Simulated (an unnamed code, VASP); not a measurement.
**Cross-check of CaSe between VASP and the unnamed code**

Wanted: the spread between two codes on one cell, functional and k mesh. The cell comes out of the VASP series on this material, whose earlier steps may have relaxed, scaled or displaced it; both programs get it as it stands.

Method: plane waves, with VASP 6.6.1 beside it; relaxation of cell and atoms at LDA, relaxation of cell and atoms at PBE and relaxation of cell and atoms at PBEsol with D3(BJ), in the unnamed code.

## 1. The structure

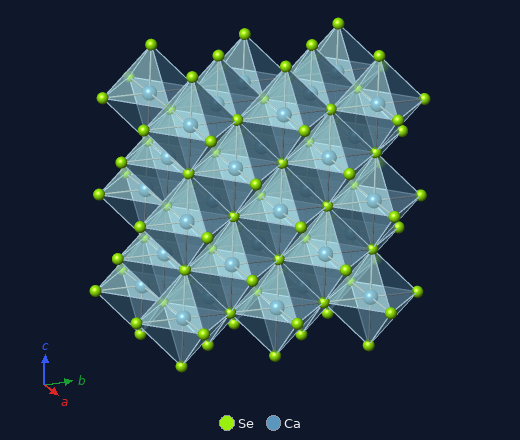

Start, viewed slightly off an axis; selenium green, calcium blue. 1×2×2 cells are drawn. This picture shows the conventional cell, with its axes. Some periodic images of atoms are drawn too.

## 2. The unnamed code: relaxation of cell and atoms, LDA

The unnamed code runs on its default PAW (the set named soft_2) files.

The relaxed volume is the usual yardstick between codes: its relative difference is about their pressure difference at one cell divided by the bulk modulus.

The input, input.yaml:

```yaml
crystal:
  lattice:
    - [0.0, 2.9002784627, 2.9002784627]
    - [2.9002784627, 0.0, 2.9002784627]
    - [2.9002784627, 2.9002784627, 0.0]
  atoms:
    - { symbol: Se, position: [0.5, 0.5, 0.5] }
    - { symbol: Ca, position: [0.0, 0.0, 0.0] }
hamiltonian:
  xc: lda
  pseudopotentials: { kind: paw }
kpoints:
  mp_grid: { grid: [6, 6, 6] }
scf:
  occupations: { method: gaussian, width: 0.03 }
relax:
  f_tol: 0.01
  max_steps: 60
  cell: { stress_tol: 0.05 }
output:
  forces: true
  stress: true
```

Command:

```sh
$ dft run input.yaml --threads 4 --pin off --max-ram 9216MiB --backend cpu --events-out ev --progress --plain --runs-dir out
```

Numbers of over 12 decimals in the logs are rounded to 6 here.

The program printed:

```text
Engine: dft, aarch64-unknown-linux-gnu
Pseudopotentials: kind: paw
Pseudopotential: Se, paw, valence charge 16, recommended cutoff 420 eV (normal), Se.paw
Pseudopotential: Ca, paw, valence charge 10, recommended cutoff 420 eV (normal), Ca.paw
Functional definition: SPW92
  exchange = slater_x
  correlation = pw_c
Crystal: 2 atoms, lattice volume = 48.792 Å³
Basis set: ecut = 420 eV, 941 PW (Γ)
Bands: 17, of which v1, the nominal top of the filled ones, is band 13 counted from 1 (12 counted from 0)
Symmetry: 48 space group operations
Space group: Fm-3m (ITA 225), of the structure as read, at distance tolerance 3.7e-5 Å
k-points: 16 of 216
Non-local potential: Se, projectors of the file, l = 0: 2, l = 1: 2, l = 2: 3, l = 3: 1
Non-local potential: Ca, projectors of the file, l = 0: 3, l = 1: 2, l = 2: 2
PAW form: soft (Blöchl's): semilocal exchange-correlation on the pseudo side does not see the compensation charge
PAW frozen core: Se, regenerated for the run's functional, and the local potential with it (the file was generated under x = pbe(κ = 0.804, μ = 0.219515), c = pbe(β = 0.066725))
PAW frozen core: Ca, regenerated for the run's functional, and the local potential with it (the file was generated under x = pbe(κ = 0.804, μ = 0.219515), c = pbe(β = 0.066725))
PAW one-centre angular grid: Se, 590 points (default); XC on 64 Gauss nodes
PAW one-centre angular grid: Ca, 110 points (default); XC on 64 Gauss nodes
Initial density: superposition of atomic densities (neutral atoms: chi_scale 0, normalization atom), corrected by the library's trained network
Initial wavefunctions: pseudopotential atomic-orbital guess
Functional: x = slater, c = lda
SCF iter   1: F=—  HF=-7160.091666 eV  |F-HF|=—  |Δ(HF+E_count)|=         —  Δρ=4.87e-3  dr2=5.56e-3  ethr=1.77e-3  ⟨swp⟩=6.8  Hψ=1556  notcnv=0
preconditioner: auto → none  [insulator: Δε(μ)=1.718 eV  Ē_g=9.047 eV  σ=0.030 eV  W_gap=1.00  n_scr=14 (ndim 8)  ℏωp=15.0 eV  f_vac=0.000  D(μ)=0.00/eV (n_scr^D=0)  ε∞_Penn≈3.8]
SCF iter   2: F=—  HF=-7160.090547 eV  |F-HF|=—  |Δ(HF+E_count)|=   1.12e-3  Δρ=2.28e-3  dr2=1.25e-3  ethr=2.14e-5  ⟨swp⟩=2.8  Hψ=584  notcnv=0
SCF iter   3: F=—  HF=-7160.090523 eV  |F-HF|=—  |Δ(HF+E_count)|=   2.40e-5  Δρ=7.42e-4  dr2=3.22e-4  ethr=4.79e-6  ⟨swp⟩=2.0  Hψ=376  notcnv=0
SCF iter   4: F=—  HF=-7160.090402 eV  |F-HF|=—  |Δ(HF+E_count)|=   1.22e-4  Δρ=1.52e-4  dr2=3.91e-6  ethr=1.24e-6  ⟨swp⟩=3.0  Hψ=501  notcnv=0
SCF iter   5: F=—  HF=-7160.090403 eV  |F-HF|=—  |Δ(HF+E_count)|=   1.49e-6  Δρ=1.42e-5  dr2=2.98e-8  ethr=1.51e-8  ⟨swp⟩=1.1  Hψ=274  notcnv=0
SCF iter   6: F=-7160.090403 eV  HF=-7160.090403 eV  |F-HF|=1.35e-9  |Δ(HF+E_count)|=   1.37e-9  Δρ=3.39e-6  dr2=2.92e-9  ethr=1.15e-10  ⟨swp⟩=2.1  Hψ=950  notcnv=0
SCF 1 converged in 6 iterations: F = -7160.090403 eV  dr2 = 2.92e-9
  greatest PAW one-centre occupation: 1.000 electrons in one spin orbital (limit 2), on the Se atom at site 0 (counted from 0), in its partial waves of l = 2
relax step   1: F+E_penalty+E_count = -7160.09040324 eV  Δ(F+E_penalty+E_count) = +0.000e0 eV  max|allowed force component| = 1.019e-29 eV/Å  Δτ_max = 0.0000 Å  P = -0.264 GPa  Ω = 48.792 Å³  (6 SCF iters, dr2 threshold 1.00e-7 eV, accepted)
[...]
relax step   2: F+E_penalty+E_count = -7160.09057273 eV  Δ(F+E_penalty+E_count) = -1.695e-4 eV  max|allowed force component| = 7.757e-30 eV/Å  Δτ_max = 0.0000 Å  P = +0.141 GPa  Ω = 48.448 Å³  energy of the carried Pulay correction = +3.465e-5 eV  (4 SCF iters, dr2 threshold 1.74e-7 eV, accepted)
[...]
relax step   3: F+E_penalty+E_count = -7160.09061251 eV  Δ(F+E_penalty+E_count) = -3.979e-5 eV  max|allowed force component| = 3.813e-30 eV/Å  Δτ_max = 0.0000 Å  P = -0.001 GPa  Ω = 48.567 Å³  energy of the carried Pulay correction = +2.263e-5 eV  (4 SCF iters, dr2 threshold 4.94e-8 eV, accepted)
[...]
relax step   4: F+E_penalty+E_count = -7160.09058932 eV  Δ(F+E_penalty+E_count) = +2.319e-5 eV  max|allowed force component| = 5.193e-30 eV/Å  Δτ_max = 0.0000 Å  P = -0.001 GPa  Ω = 48.567 Å³  stress off target by 1.07e-3 GPa  SCF on the basis re-selected at this cell (its energy is not comparable with the rows above)  (4 SCF iters)
basis re-selected at this cell: Δ(F+E_penalty+E_count) = +2.319e-5 eV, ΔP = -0.000 GPa vs the last step (what re-selecting the basis moved, of the pressure what is left beyond the Pulay correction that the steps carried, after the strain that the cell walked since its last selection, with what the two solves' SCF thresholds leave and, on support functions, any second-order correction that the steps lacked; it is no m [...]
SCF converged after 4 iterations
Free energy (F): -7160.090589 eV
Harris-Foulkes:  -7160.090589 eV  (|F-HF|=1.82e-12)
Internal energy: -7160.090589 eV  (E = F + TS)
E sigma→0 (E₀):  -7160.090589 eV
Fermi energy:    8.423470 eV
--- Per-component energies (eV) ---
  E_band       = -499.573110
  E_kinetic    = 400.146618
  E_local      = -3132.621065  (includes V_loc(G=0)·N_el)
  E_nonlocal   = -523.295983
  E_hartree    = 1439.363341
  E_xc         = -241.110835
  E_vxc        = -271.503984  (∫ρ·V_xc dr)
  E_paw        = -2642.496351  (= ΣΔE_a)
  E_vpaw       = 148.975193  (= ΣTr[D̂ρ^β])
  E_aug_tail   = -0.000622  (compensation charges beyond the density's cutoff)
  E_ewald      = -2462.576221
  E_core_change = 2.500528  (= ΣΔE_core)
  E_smearing   = -0.000000  (= −TS)
  E_closure    = -0.000000  (closes the sum)
  Σ components = -7160.090589   (vs F -7160.090589, Δ=0.00e0)
--- Forces (eV/Å), atoms counted from 1 ---
  atom   1  Se     0.00000000    -0.00000000     0.00000000
  atom   2  Ca    -0.00000000     0.00000000     0.00000000
  max |Σ_I F_I| component: 7.49e-30 eV/Å
--- Stress (GPa, compression-positive) ---
       -0.001075      -0.000000      -0.000000
       -0.000000      -0.001075      -0.000000
       -0.000000      -0.000000      -0.001075
  P = ⅓ Tr σ = -0.0011 GPa (-0.011 kbar)
--- Relaxed structure (3 steps of the walk, 3 accepted, 1 SCFs on fresh bases) ---
  F+E_penalty+E_count = -7160.09058932 eV   max|allowed force component| = 5.193e-30 eV/Å   (the final SCF, on the basis selected at the relaxed cell)
  cell:  # Å, volume = 48.5669 Å³
    - [0, 2.895811, 2.895811]
    - [2.895811, 0, 2.895811]
    - [2.895811, 2.895811, 0]
  atoms:
    - { symbol: Se, position: [0.5, 0.5, 0.5] }
    - { symbol: Ca, position: [0, 0, 0] }
```

It took 1.2 s on 4 threads of Arm Neoverse V2, shared host; peak memory 0.31 GiB.

## 3. VASP: relaxation of cell and atoms, LDA

The same cell, functional (in two slightly different forms), mesh and smearing now go to VASP, with its own data sets and cutoff.

Lines of VASP's logs that name or quote its potential files are left out.

The input, INCAR:

```
SYSTEM = CaSe
PREC = Accurate
ENCUT = 450
EDIFF = 1E-06
NELM = 100
ISMEAR = 0
SIGMA = 0.03
LREAL = .FALSE.
ALGO = Normal
GGA = CA
NBANDS = 14
LORBIT = 11
LWAVE = .FALSE.
LCHARG = .FALSE.
KPAR = 4
IBRION = 2
NSW = 50
ISIF = 3
EDIFFG = -0.006
```

The input, POSCAR:

```
CaSe
1.0
    0.0000000000      2.9002784627      2.9002784627
    2.9002784627      0.0000000000      2.9002784627
    2.9002784627      2.9002784627      0.0000000000
Se Ca
1 1
Direct
    0.5000000000      0.5000000000      0.5000000000
    0.0000000000      0.0000000000      0.0000000000
```

The input, KPOINTS:

```
Automatic mesh
0
Gamma
6 6 6
0 0 0
```

The projector-augmented-wave data sets are Se and Ca_sv (LDA family, release 64).

Command:

```sh
$ mpirun -np 4 vasp_std
```

The program printed:

```text
[banner, memory and clock lines left out]
running    4 mpi-ranks, on    1 nodes
 distrk:  each k-point on    1 cores,    4 groups
 distr:  one band on    1 cores,    1 groups

 POSCAR found type information on POSCAR SeCa
 POSCAR found :  2 types and       2 ions
 LDA part: xc-table for (Slater(with rela. corr.)+CA(PZ))
 , standard interpolation
 POSCAR, INCAR and KPOINTS ok, starting setup
 FFT: planning ... GRIDC
 FFT: planning ... GRID_SOFT
 FFT: planning ... GRID
 WAVECAR not read
 entering main loop
       N       E                     dE             d eps       ncg     rms          rms(c)
DAV:   1     0.977387106293E+02    0.97739E+02   -0.70331E+03   448   0.952E+02
DAV:   2    -0.649079524313E+01   -0.10423E+03   -0.99804E+02   556   0.246E+02
DAV:   3    -0.105846011399E+02   -0.40938E+01   -0.40615E+01   606   0.469E+01
DAV:   4    -0.107745227665E+02   -0.18992E+00   -0.18985E+00   612   0.890E+00
DAV:   5    -0.107760890772E+02   -0.15663E-02   -0.15663E-02   594   0.889E-01    0.441E+00
DAV:   6    -0.106144635772E+02    0.16163E+00   -0.21445E-01   532   0.243E+00    0.261E+00
DAV:   7    -0.105839012162E+02    0.30562E-01   -0.89824E-02   614   0.200E+00    0.767E-01
DAV:   8    -0.105821501700E+02    0.17510E-02   -0.75127E-03   556   0.752E-01    0.812E-02
DAV:   9    -0.105821063338E+02    0.43836E-04   -0.47713E-04   548   0.234E-01    0.467E-02
DAV:  10    -0.105821187989E+02   -0.12465E-04   -0.75855E-05   590   0.562E-02    0.168E-02
DAV:  11    -0.105821206253E+02   -0.18264E-05   -0.11628E-05   502   0.369E-02    0.474E-03
DAV:  12    -0.105821205885E+02    0.36819E-07   -0.36923E-07   308   0.683E-03
   1 F= -.10582121E+02 E0= -.10582121E+02  d E =-.105821E+02
 curvature:   0.00 expect dE= 0.000E+00 dE for cont linesearch  0.000E+00
 trial: gam= 0.00000 g(F)=  0.366E-63 g(S)=  0.421E-06 ort = 0.000E+00 (trialstep = 0.100E+01)
 search vector abs. value=  0.421E-06
 reached required accuracy - stopping structural energy minimisation
```

OUTCAR, selected parts (step 3):

```text
ion  position               nearest neighbor table
   1  0.500  0.500  0.500-   2 2.90   2 2.90   2 2.90   2 2.90   2 2.90   2 2.90
   2  0.000  0.000  0.000-   1 2.90   1 2.90   1 2.90   1 2.90   1 2.90   1 2.90

  LATTYP: Found a face centered cubic cell.
 ALAT       =     5.8005569254

 Subroutine GETGRP returns: Found 48 space group operations
 (whereof 48 operations were pure point group operations)

The static configuration has the point symmetry O_h .

 Found     16 irreducible k-points:

   k-points           NKPTS =     16   k-points in BZ     NKDIM =     16   number of bands    NBANDS=     14

   dimension x,y,z NGX =    28 NGY =   28 NGZ =   28
   dimension x,y,z NGXF=    56 NGYF=   56 NGZF=   56

   ENCUT  =  450.0 eV  33.07 Ry    5.75 a.u.   7.09  7.09  7.09*2*pi/ulx,y,z

   NELECT =      16.0000    total number of electrons

 k-points in reciprocal lattice and weights: Automatic mesh
   0.00000000  0.00000000  0.00000000       0.005
   0.16666667  0.00000000  0.00000000       0.037
   0.33333333  0.00000000  0.00000000       0.037
   0.50000000  0.00000000  0.00000000       0.019
   0.16666667  0.16666667  0.00000000       0.028
   0.33333333  0.16666667  0.00000000       0.111
   0.50000000  0.16666667  0.00000000       0.111
  -0.33333333  0.16666667  0.00000000       0.111
  -0.16666667  0.16666667  0.00000000       0.056
[...]
-0.33333333  0.33333333  0.16666667       0.111
  -0.33333333  0.50000000  0.16666667       0.056

 average (electrostatic) potential at core
       1 -59.9930       2 -45.2828

 E-fermi :   2.9527

 k-point     1 :       0.0000    0.0000    0.0000
  band No.  band energies     occupation
    ...
      4     -17.6341      2.00000
      5      -9.2696      2.00000
      6       2.7812      2.00000
      7       2.7812      2.00000
      8       2.7812      2.00000
      9       6.2123      0.00000
     10       6.2923      0.00000
     11       6.2923      0.00000
     12       6.2923      0.00000
     13       6.9629      0.00000
    ...

 k-point     2 :       0.1667    0.0000    0.0000
  band No.  band energies     occupation
    ...
      4     -17.6366      2.00000
      5      -9.0801      2.00000
      6       1.4851      2.00000
      7       2.3265      2.00000
      8       2.3265      2.00000
      9       6.2775      0.00000
     10       6.6818      0.00000
     11       6.6818      0.00000
     12       7.7215      0.00000
     13       7.7454      0.00000
    ...

 k-point     3 :       0.3333    0.0000    0.0000
  band No.  band energies     occupation
    ...
      4     -17.6417      2.00000
      5      -8.6678      2.00000
      6      -0.1380      2.00000
      7       1.6760      2.00000
      8       1.6760      2.00000
      9       6.6147      0.00000
     10       7.5770      0.00000
     11       7.5770      0.00000
     12       9.0008      0.00000
     13       9.3464      0.00000
    ...

  Total        0.0024125      0.0024125      0.0024125      0.0000000      0.0000000      0.0000000
  in kB        0.0792173      0.0792173      0.0792173      0.0000000      0.0000000      0.0000000
  external PRESSURE =       0.0792173 kB  Pullay stress =       0.0000000 kB

  energy-cutoff  :      450.00
  volume of cell :       48.79
      direct lattice vectors                 reciprocal lattice vectors
     0.000000000  2.900278463  2.900278463    -0.172397239  0.172397239  0.172397239
     2.900278463  0.000000000  2.900278463     0.172397239 -0.172397239  0.172397239
     2.900278463  2.900278463  0.000000000     0.172397239  0.172397239 -0.172397239

 POSITION                                       TOTAL-FORCE (eV/Angst)
 -----------------------------------------------------------------------------------
      2.90028      2.90028      2.90028         0.000000      0.000000      0.000000
      0.00000      0.00000      0.00000        -0.000000      0.000000     -0.000000
 -----------------------------------------------------------------------------------
    total drift:                                0.000000      0.000000      0.000000

  FREE ENERGIE OF THE ION-ELECTRON SYSTEM (eV)
  ---------------------------------------------------
  free  energy   TOTEN  =       -10.5821205885 eV

  energy  without entropy=      -10.5821205885  energy(sigma->0) =      -10.58212059

 reached required accuracy - stopping structural energy minimisation

 total charge
# of ion       s       p       d       tot
------------------------------------------
    1        1.436   2.505   0.006   3.948
    2        2.037   5.850   0.275   8.162
--------------------------------------------------
tot          3.473   8.355   0.281  12.110

[... 3 further parts left out ...]
```

CONTCAR:

```
CaSe
   1.00000000000000
     0.0000000000000000    2.9002784626999998    2.9002784626999998
     2.9002784626999998    0.0000000000000000    2.9002784626999998
     2.9002784626999998    2.9002784626999998    0.0000000000000000
  Se              Ca
     1     1
Direct
     0.5000000000000000    0.5000000000000000    0.5000000000000000
     0.0000000000000000    0.0000000000000000    0.0000000000000000
```

## 4. Comparison

Known differences besides the PAW data sets themselves: the two LDA forms differ slightly; both relaxations stop at a tolerance, which leaves soft axes loose, and VASP keeps its plane-wave basis; the data sets hold 26 valence electrons in the unnamed code (default PAW (the set named soft_2) files) and 16 in VASP; the cutoff is 420 eV in the unnamed code and 450 eV in VASP; the unnamed code makes its cores anew for this functional, VASP keeps those of its LDA data sets; the unnamed code adds a Pulay correction to the stress that steers its cell, VASP none. Total energies have different zeros and are not compared.

Compared:

```csv
quantity,unnamed code,VASP,difference
volume (Å³),48.57,48.79,-0.46 %
"edge a after relaxation, in the typed setting (Å)",4.095,4.102,-0.15 %
```

The walks stopped with 0.00 GPa left in the unnamed code and 0.01 GPa in VASP; each walk ends within a tolerance, so the volume difference is uncertain by about these residues over the bulk modulus, most in soft cells.

## 5. VASP: relaxation of cell and atoms, PBE

The relaxed volume is the usual yardstick between codes: its relative difference is about their pressure difference at one cell divided by the bulk modulus. The cell compared in this pair holds 53.21 Å³, against 48.79 Å³ for the pair before.

Changes to INCAR since step 3:

```diff
@@ -9,3 +9,3 @@
 ALGO = Normal
-GGA = CA
+GGA = PE
 NBANDS = 14
```

The input, POSCAR:

```
CaSe
1.0
    0.0000000000      2.9852692303      2.9852692303
    2.9852692303      0.0000000000      2.9852692303
    2.9852692303      2.9852692303      0.0000000000
Se Ca
1 1
Direct
    0.5000000000      0.5000000000      0.5000000000
    0.0000000000      0.0000000000      0.0000000000
```

KPOINTS is that of step 3.

PAW data sets: Se and Ca_sv (PBE family, release 64).

Command:

```sh
$ mpirun -np 4 vasp_std
```

The program printed:

```text
[banner, memory and clock lines left out]
running    4 mpi-ranks, on    1 nodes
[...]
LDA part: xc-table for (Slater+PW92), standard interpolation
 POSCAR, INCAR and KPOINTS ok, starting setup
[...]
entering main loop
       N       E                     dE             d eps       ncg     rms          rms(c)
DAV:   1     0.103627071373E+03    0.10363E+03   -0.69750E+03   448   0.942E+02
DAV:   2    -0.476897347644E+01   -0.10840E+03   -0.10368E+03   550   0.245E+02
DAV:   3    -0.938226942730E+01   -0.46133E+01   -0.45728E+01   616   0.480E+01
DAV:   4    -0.962684048931E+01   -0.24457E+00   -0.24394E+00   636   0.904E+00
[...]
DAV:  11    -0.948448819725E+01   -0.15229E-04   -0.66439E-05   514   0.745E-02    0.809E-03
DAV:  12    -0.948448718563E+01    0.10116E-05   -0.33261E-06   514   0.144E-02    0.415E-03
DAV:  13    -0.948448669098E+01    0.49465E-06   -0.10382E-06   314   0.704E-03
   1 F= -.94844867E+01 E0= -.94844867E+01  d E =-.948449E+01
[...]
N       E                     dE             d eps       ncg     rms          rms(c)
DAV:   1    -0.948549563826E+01   -0.10085E-02   -0.25797E-02   544   0.150E+00    0.181E-01
DAV:   2    -0.948475856763E+01    0.73707E-03   -0.18204E-03   564   0.380E-01    0.924E-02
DAV:   3    -0.948453147774E+01    0.22709E-03   -0.11661E-03   776   0.263E-01    0.339E-02
DAV:   4    -0.948453669157E+01   -0.52138E-05   -0.25156E-05   526   0.546E-02    0.182E-02
DAV:   5    -0.948455269200E+01   -0.16000E-04   -0.13025E-05   750   0.230E-02    0.137E-03
DAV:   6    -0.948455194738E+01    0.74462E-06   -0.39934E-07   278   0.698E-03
   2 F= -.94845519E+01 E0= -.94845519E+01  d E =-.652564E-04
 trial-energy change:   -0.000065  1 .order   -0.000064   -0.000152    0.000024
 step:   0.8650(harm=  0.8650)  dis= 0.00000  next Energy=    -9.484553 (dE=-0.659E-04)
 reached required accuracy - stopping structural energy minimisation
```

From OUTCAR (step 5):

```text
  Total        0.0071618      0.0071618      0.0071618      0.0000000      0.0000000     -0.0000000
  in kB        0.2163691      0.2163691      0.2163691      0.0000000      0.0000000     -0.0000000
  external PRESSURE =       0.2163691 kB  Pullay stress =       0.0000000 kB

 POSITION                                       TOTAL-FORCE (eV/Angst)
 -----------------------------------------------------------------------------------
      2.98197      2.98197      2.98197        -0.000000     -0.000000     -0.000000
      2.98197      2.98197      0.00000         0.000000      0.000000      0.000000
 -----------------------------------------------------------------------------------
    total drift:                               -0.000000      0.000000      0.000000

  FREE ENERGIE OF THE ION-ELECTRON SYSTEM (eV)
  ---------------------------------------------------
  free  energy   TOTEN  =        -9.4845519474 eV

  energy  without entropy=       -9.4845519474  energy(sigma->0) =       -9.48455195

[... 2 parts as in an earlier step ...]

[... 2 further parts left out ...]
[key lines of the parts left out:]
E-fermi :   2.4657
```

(Part 1 of 2 ends here.)

[Lines on the potential files, build, host, timing and source positions are cut from VASP's logs without a mark.]

[Logs are printed without paths, hosts, clocks, repeated set-up lines and the standing remarks that a program may print on its own settings, such as how far it seeks lower states.]

[Hosts, paths, dates, database ids (printed as entryN), source tags and the programs' standing remarks are cut or masked in the printed files.]
